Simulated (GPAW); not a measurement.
# The Li K edge of LiAl₃

LiAl₃ (space group Pm3̄m, No. 221); a = 3.996 Å. The absorbing Li atom has 12 Al at 2.83 Å as nearest neighbours. The Li K edge was computed with LDA in GPAW, from dipole transitions into the empty bands. One of the 8 atoms of the repeated cell carries a core hole, and the excited electron sits in the lowest empty state. The lines are broadened by a Gaussian of 0.9 eV full width that widens to 3.5 eV at 25 eV.

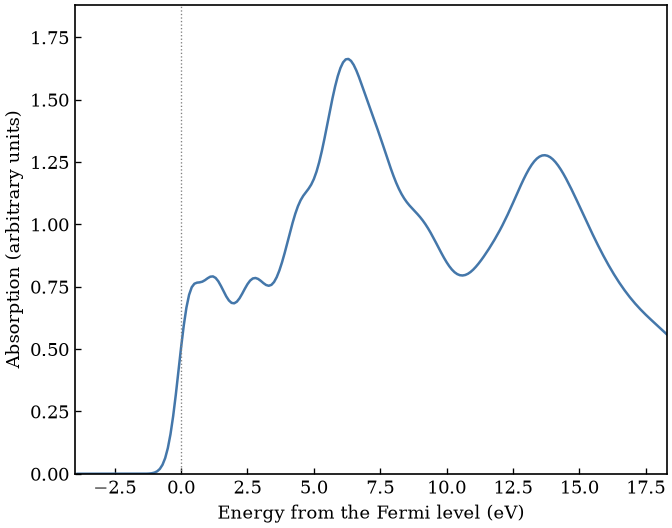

## Exercises

1. Where does the second highest maximum lie, and how high is it beside the highest?
2. At what energy does the absorption peak in the range shown?
3. Which states does this edge probe?

## Answers

1. At 13.7 eV, with 77 % of the height.
2. 6.3 eV above the Fermi level.
3. The curve maps the empty p states around the Li atom, as the electron comes from a 1s level.

Only 5.7 Å part a hole from its images, so a larger cell could change the shape somewhat. The structure is taken as given: this run doesn't tell whether it is the form that the compound takes at room conditions.

Wall times of the underlying runs (GPAW, LDA, LiAl3, k-mesh 6×6×6, cutoff 500 eV), all on 4 MPI ranks of Intel Xeon Platinum 8488C (Sapphire Rapids), shared host:

| run | atoms | spectrum's k-mesh | empty bands | core hole | wall time |
| --- | --- | --- | --- | --- | --- |
| SCF | 4 | – | – | – | 4.2 s |
| core-level spectrum | 8 | 8×8×8 | 79 | XCH | 32 s |
